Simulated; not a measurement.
**C2H6OSSi: a spread of methods and bases**

Aim: run C2H6OSSi under a spread of inputs, and see what each costs and gives.

Method: the settings change from run to run; program: unnamed code, Gaussian basis.

## Step 1: The geometry

An earlier PBE0-D4 in a triple-zeta def2 set relaxation fixed the geometry.

SMILES `CC1(O)[SiH2]S1`, 11 atoms, charge 0, spin multiplicity 1.

Atoms are counted from 1 here; the program's logs count them from 0.

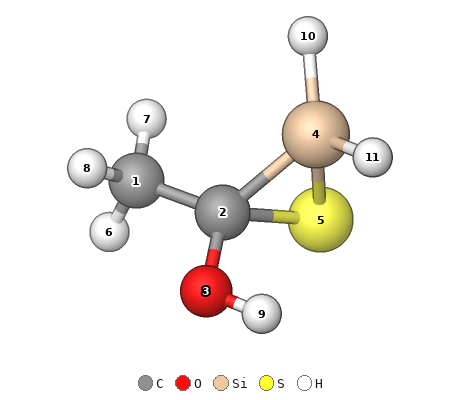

The geometry (carbon grey, oxygen red, silicon light orange, sulfur yellow, hydrogen white); atoms are numbered from 1 in the order of the file.

## Step 2: HF/cc-pVTZ

Set apart from the defaults: a grid of angular degree 47.

Contents of in.yaml:

```yaml
crystal:
  periodic: [false, false, false]
  atoms:
    - {symbol: C, position_ang: [-1.355926, -0.183697, 0.523601]}
    - {symbol: C, position_ang: [0.097103, 0.139110, 0.333481]}
    - {symbol: O, position_ang: [0.426609, 1.217916, 1.137769]}
    - {symbol: Si, position_ang: [1.009755, -0.261026, -1.237742]}
    - {symbol: S, position_ang: [1.255326, -1.368588, 0.520208]}
    - {symbol: H, position_ang: [-1.555728, -0.418526, 1.572327]}
    - {symbol: H, position_ang: [-1.655540, -1.032714, -0.089619]}
    - {symbol: H, position_ang: [-1.957157, 0.685984, 0.245897]}
    - {symbol: H, position_ang: [1.367369, 1.402058, 1.057694]}
    - {symbol: H, position_ang: [0.324339, -0.883363, -2.395455]}
    - {symbol: H, position_ang: [2.109249, 0.645846, -1.647559]}
basis:
  gaussian: {orbitals: cc-pVTZ, final_grid: {core_spheres: 20, valence_spheres: 16, degree: 47}}
hamiltonian: {xc: {name: HF}}
output: {forces: true}
```

Launch:

```console
$ dft run in.yaml --threads 4 --pin off --events-out ev --progress --plain --max-ram 10444MiB
```

The program printed:

```text
Functional definition: HF
  name "HF"
  cite "Fock, Z. Phys. 61, 126 (1930) doi:10.1007/BF01340294"
  parent pbe
  exchange = exact_x
  correlation = 0
1724 factors; their error is unknown
mean field evaluation 1: about -22870.8577 eV, gradient 3.6e1 eV
mean field evaluation 2: about -22873.5181 eV, gradient 1.9e1 eV
mean field evaluation 4: about -22874.2309 eV, gradient 1.1e0 eV
mean field evaluation 8: about -22874.2360 eV, gradient 4.2e-2 eV
mean field -22874.53916589 eV, -840.6238094270 hartree, gradient 2.5e-5 eV, S^2 0.000000; 0 other end points of the search recorded, 0 dependent functions left out
the calculation of the forces begins
reference -22874.53916589 eV, -840.6238094270 hartree; 28, 28 occupied and 214, 214 virtual orbitals, 1724 factors
Total energy: -22874.53916589 eV, -840.6238094270 hartree
Atom 0 at    -1.355926    -0.183697     0.523601 Å, force    -0.483584    -0.109993     0.132044 eV/Å
Atom 1 at     0.097103     0.139110     0.333481 Å, force     0.119539     0.202219    -0.082209 eV/Å
Atom 2 at     0.426609     1.217916     1.137769 Å, force     1.223277    -0.043614    -0.337002 eV/Å
Atom 3 at     1.009755    -0.261026    -1.237742 Å, force     0.044405     0.074931    -0.137893 eV/Å
Atom 4 at     1.255326    -1.368588     0.520208 Å, force     0.056895    -0.056855     0.083278 eV/Å
Atom 5 at    -1.555728    -0.418526     1.572327 Å, force     0.040695     0.067620    -0.327992 eV/Å
Atom 6 at    -1.655540    -1.032714    -0.089619 Å, force     0.052914     0.246340     0.189446 eV/Å
Atom 7 at    -1.957157     0.685984     0.245897 Å, force     0.173540    -0.253045     0.083980 eV/Å
Atom 8 at     1.367369     1.402058     1.057694 Å, force    -1.164803    -0.122675     0.212910 eV/Å
Atom 9 at     0.324339    -0.883363    -2.395455 Å, force     0.097480     0.127809     0.163100 eV/Å
Atom 10 at     2.109249     0.645846    -1.647559 Å, force    -0.160359    -0.132736     0.020338 eV/Å
Dipole moment:    -0.002494     0.195127    -0.431190 e Å
```

It took 2.7 s on 4 threads of Arm Neoverse V2, shared host; peak memory 0.79 GiB.

Largest force 1.270 eV/Å, dipole 2.27 D.

## Step 3: PBE0-DH/cc-pVTZ

Set apart from the defaults: finite nuclei.

Changes to in.yaml since step 2:

```diff
@@ -15,4 +15,3 @@
 basis:
-  gaussian: {orbitals: cc-pVTZ, final_grid: {core_spheres: 20, valence_spheres: 16, degree: 47}}
-hamiltonian: {xc: {name: HF}}
-output: {forces: true}
+  gaussian: {orbitals: cc-pVTZ, nuclear_model: gaussian}
+hamiltonian: {xc: {name: PBE0-DH}}
```

Same command.

The program printed:

```text
Functional definition: PBE0-DH
  name "PBE0-DH"
  cite "Brémond & Adamo, J. Chem. Phys. 135, 024106 (2011) doi:10.1063/1.3604569"
  cite "Perdew, Burke & Ernzerhof, Phys. Rev. Lett. 77, 3865 (1996) doi:10.1103/PhysRevLett.77.3865"
  parameter a = 1/2
  parameter c = 1/8
  exchange = (1 - a)*pbe_x + a*exact_x
  correlation = (1 - c)*pbe_c + c*(mp2_os + mp2_ss)
1398 factors; integrals over basis functions are off by at most 9.0e-4 eV
mean field evaluation 1: about -22912.7833 eV, gradient 4.7e1 eV
mean field evaluation 2: about -22913.0111 eV, gradient 4.7e1 eV
mean field evaluation 4: about -22917.3492 eV, gradient 6.4e0 eV
mean field evaluation 8: about -22917.4429 eV, gradient 4.9e-1 eV
mean field evaluation 16: about -22917.4435 eV, gradient 3.2e-4 eV
mean field -22917.44354710 eV, -842.2005163548 hartree, gradient 9.0e-6 eV, S^2 0.000000; 0 other end points of the search recorded, 0 dependent functions left out
13 core orbitals not correlated: weight in the atoms' cores, before any rotation towards them, 1.000 or more for the frozen orbitals, at most 0.000 for the correlated occupied ones
reference -22917.44356713 eV, -842.2005170908 hartree; 15, 15 occupied and 214, 214 virtual orbitals, 1398 factors
second order -29.54714294 eV of doubles, -0.00000000 eV of singles
Total energy: -22921.13696000 eV, -842.3362467752 hartree
```

Wall time 4.3 s (4 threads of Arm Neoverse V2, shared host); peak memory 0.65 GiB.

## Step 4: PBE/6-31++G**

This run has atoms shaken by 0.08 Å, D3(BJ) dispersion.

Contents of in.yaml:

```yaml
crystal:
  periodic: [false, false, false]
  atoms:
    - {symbol: C, position_ang: [-1.312925, -0.184863, 0.382663]}
    - {symbol: C, position_ang: [0.014128, 0.128606, 0.340050]}
    - {symbol: O, position_ang: [0.523944, 1.303172, 1.181534]}
    - {symbol: Si, position_ang: [1.049181, -0.188340, -1.207023]}
    - {symbol: S, position_ang: [1.206894, -1.444218, 0.600594]}
    - {symbol: H, position_ang: [-1.618716, -0.394287, 1.633267]}
    - {symbol: H, position_ang: [-1.659022, -1.109479, 0.032083]}
    - {symbol: H, position_ang: [-1.883363, 0.795135, 0.228143]}
    - {symbol: H, position_ang: [1.215938, 1.523667, 1.082622]}
    - {symbol: H, position_ang: [0.347360, -0.804810, -2.379677]}
    - {symbol: H, position_ang: [2.164570, 0.561136, -1.577476]}
basis:
  gaussian: {orbitals: "6-31++G**"}
hamiltonian: {xc: {name: PBE}, dispersion: d3bj}
```

Launched as before.

The program printed:

```text
Functional definition: PBE
  name "PBE"
  cite "Perdew, Burke & Ernzerhof, Phys. Rev. Lett. 77, 3865 (1996) doi:10.1103/PhysRevLett.77.3865"
  parent pbe
  parameter kappa = 0.804
  parameter beta = 0.06672455060314922
  exchange = pbe_x(kappa = kappa, mu = beta*pi^2/3)
  correlation = pbe_c(beta = beta)
1390 factors; their error is unknown
mean field evaluation 1: about -22894.6852 eV, gradient 8.9e1 eV
mean field evaluation 2: about -22682.7290 eV, gradient 2.4e2 eV
mean field evaluation 4: about -22911.2620 eV, gradient 3.0e1 eV
mean field evaluation 8: about -22913.0220 eV, gradient 5.5e-1 eV
mean field evaluation 16: about -22912.9500 eV, gradient 6.8e-4 eV
mean field -22912.95003532 eV, -842.0353828426 hartree, gradient 6.9e-5 eV, S^2 0.000000; 0 other end points of the search recorded, 0 dependent functions left out
reference -22912.95013199 eV, -842.0353863952 hartree; 28, 28 occupied and 111, 111 virtual orbitals, 1390 factors
Total energy: -22913.23104848 eV, -842.0457098858 hartree
```

It took 1.2 s on 4 threads of Arm Neoverse V2, shared host.

## Step 5: HSE06/aug-cc-pVTZ

This run has charge +1, multiplicity 2.

Contents of in.yaml:

```yaml
crystal:
  periodic: [false, false, false]
  atoms:
    - {symbol: C, position_ang: [-1.355926, -0.183697, 0.523601]}
    - {symbol: C, position_ang: [0.097103, 0.139110, 0.333481]}
    - {symbol: O, position_ang: [0.426609, 1.217916, 1.137769]}
    - {symbol: Si, position_ang: [1.009755, -0.261026, -1.237742]}
    - {symbol: S, position_ang: [1.255326, -1.368588, 0.520208]}
    - {symbol: H, position_ang: [-1.555728, -0.418526, 1.572327]}
    - {symbol: H, position_ang: [-1.655540, -1.032714, -0.089619]}
    - {symbol: H, position_ang: [-1.957157, 0.685984, 0.245897]}
    - {symbol: H, position_ang: [1.367369, 1.402058, 1.057694]}
    - {symbol: H, position_ang: [0.324339, -0.883363, -2.395455]}
    - {symbol: H, position_ang: [2.109249, 0.645846, -1.647559]}
basis:
  gaussian: {orbitals: aug-cc-pVTZ}
total_charge: 1
magnetization: {spin_polarized: true, initial_magnetization: 1}
hamiltonian: {xc: {name: HSE06}}
output: {forces: true}
```

The command is unchanged.

The program printed:

```text
Functional definition: HSE06
  name "HSE06"
  cite "Heyd, Scuseria & Ernzerhof, J. Chem. Phys. 118, 8207 (2003) doi:10.1063/1.1564060"
  cite "Krukau, Vydrov, Izmaylov & Scuseria, J. Chem. Phys. 125, 224106 (2006) doi:10.1063/1.2404663"
  cite "Heyd & Scuseria, J. Chem. Phys. 120, 7274 (2004) doi:10.1063/1.1668634"
  cite "Ernzerhof & Perdew, J. Chem. Phys. 109, 3313 (1998) doi:10.1063/1.476928"
  cite "Perdew, Burke & Ernzerhof, Phys. Rev. Lett. 77, 3865 (1996) doi:10.1103/PhysRevLett.77.3865"
  parent pbe
  parameter a = 0.25
  parameter omega = 0.11/bohr
  # The whole range is PBE's own exchange, as in plane waves. The composition of these papers is wPBEh.
  exchange = pbe_x - a*pbe_x_sr(omega) + a*exact_x_sr(omega)
  correlation = pbe_c
1711 factors; their error is unknown
156 factors; integrals over basis functions are off by at most 9.8e-7 eV
mean field evaluation 1: about -22889.1523 eV, gradient 7.2e1 eV
mean field evaluation 2: about -22678.7298 eV, gradient 1.9e2 eV
mean field evaluation 4: about -22904.8417 eV, gradient 4.2e1 eV
mean field evaluation 8: about -22912.6512 eV, gradient 8.7e-1 eV
mean field evaluation 16: about -22912.7500 eV, gradient 1.5e-1 eV
mean field evaluation 32: about -22912.7502 eV, gradient 1.4e-5 eV
mean field -22912.75018735 eV, -842.0280385653 hartree, gradient 1.4e-5 eV, S^2 0.758504; 3 other end points of the search recorded, 0 dependent functions left out
the calculation of the forces begins
reference -22912.75023949 eV, -842.0280404815 hartree; 28, 27 occupied and 348, 349 virtual orbitals, 1711 factors
Total energy: -22912.75023949 eV, -842.0280404815 hartree
Atom 0 at    -1.355926    -0.183697     0.523601 Å, force    -0.165713     0.177392    -0.814330 eV/Å
Atom 1 at     0.097103     0.139110     0.333481 Å, force    -1.419743     1.224146     3.414762 eV/Å
Atom 2 at     0.426609     1.217916     1.137769 Å, force    -0.228528    -1.634436    -1.431460 eV/Å
Atom 3 at     1.009755    -0.261026    -1.237742 Å, force     1.335708    -0.516192    -2.051688 eV/Å
Atom 4 at     1.255326    -1.368588     0.520208 Å, force     0.342178     0.456963     0.084577 eV/Å
Atom 5 at    -1.555728    -0.418526     1.572327 Å, force     0.184030    -0.001909     0.027120 eV/Å
Atom 6 at    -1.655540    -1.032714    -0.089619 Å, force    -0.041756    -0.019208     0.032511 eV/Å
Atom 7 at    -1.957157     0.685984     0.245897 Å, force    -0.005023    -0.023488     0.040216 eV/Å
Atom 8 at     1.367369     1.402058     1.057694 Å, force     0.440387     0.225368     0.226422 eV/Å
Atom 9 at     0.324339    -0.883363    -2.395455 Å, force    -0.406283     0.113953     0.278018 eV/Å
Atom 10 at     2.109249     0.645846    -1.647559 Å, force    -0.035257    -0.002588     0.193852 eV/Å
Dipole moment:     0.061632     0.131916    -0.371457 e Å
```

It took 28 s on 4 threads of Arm Neoverse V2, shared host; peak memory 2.1 GiB.

Largest force 3.895 eV/Å, ⟨S²⟩ 0.759.

## Step 6: BCCD(T)/6-31++G**

This run has 2 DIIS vectors, the search for lower states set to light.

Changes to in.yaml since step 5:

```diff
@@ -15,6 +15,5 @@
 basis:
-  gaussian: {orbitals: aug-cc-pVTZ}
-total_charge: 1
-magnetization: {spin_polarized: true, initial_magnetization: 1}
-hamiltonian: {xc: {name: HSE06}}
-output: {forces: true}
+  gaussian: {orbitals: "6-31++G**"}
+hamiltonian: {xc: {name: HF}}
+correlation: {method: bccd_t, diis_vectors: 2}
+scf: {lower_state_search: light}
```

Launched as before.

The program printed:

```text
Functional definition: HF
  name "HF"
  cite "Fock, Z. Phys. 61, 126 (1930) doi:10.1007/BF01340294"
  parent pbe
  exchange = exact_x
  correlation = 0
1226 factors; integrals over basis functions are off by at most 1.2e-3 eV
mean field evaluation 1: about -22867.4532 eV, gradient 3.9e1 eV
mean field evaluation 2: about -22867.5717 eV, gradient 3.9e1 eV
mean field evaluation 4: about -22871.4003 eV, gradient 4.5e0 eV
mean field evaluation 8: about -22871.4724 eV, gradient 5.0e-4 eV
mean field evaluation 16: about -22871.3486 eV, gradient 2.7e-1 eV
mean field -22871.47244360 eV, -840.5111094614 hartree, gradient 3.6e-6 eV, S^2 0.000000; 0 other end points of the search recorded, 0 dependent functions left out
13 core orbitals not correlated: weight in the atoms' cores, before any rotation towards them, 1.000 or more for the frozen orbitals, at most 0.000 for the correlated occupied ones
reference -22871.47244360 eV, -840.5111094614 hartree; 15, 15 occupied and 111, 111 virtual orbitals, 1226 factors
second order -18.91648492 eV of doubles, -0.00000000 eV of singles
cycle   1  -19.52683080 eV  change   -6.1e-1 eV  update   1.1e-1
cycle   2  -20.03241811 eV  change   -5.1e-1 eV  update   3.5e-2
cycle   3  -20.16480811 eV  change   -1.3e-1 eV  update   1.9e-2
cycle   4  -20.15508240 eV  change    9.7e-3 eV  update   4.9e-3
cycle   5  -20.15744930 eV  change   -2.4e-3 eV  update   1.9e-3
cycle   6  -20.15403335 eV  change    3.4e-3 eV  update   9.2e-4
cycle   7  -20.15285432 eV  change    1.2e-3 eV  update   3.8e-4
cycle   8  -20.15222422 eV  change    6.3e-4 eV  update   1.9e-4
cycle   9  -20.15199491 eV  change    2.3e-4 eV  update   9.2e-5
cycle  10  -20.15197655 eV  change    1.8e-5 eV  update   3.9e-5
cycle  11  -20.15197975 eV  change   -3.2e-6 eV  update   2.1e-5
perturbative correction -0.75671944 eV, -0.0278089264 hartree
Total energy: -22892.38114278 eV, -841.2794899839 hartree
```

It took 13 s on 4 threads of Arm Neoverse V2, shared host; peak memory 1.1 GiB.

(Part 1 of 2 ends here.)
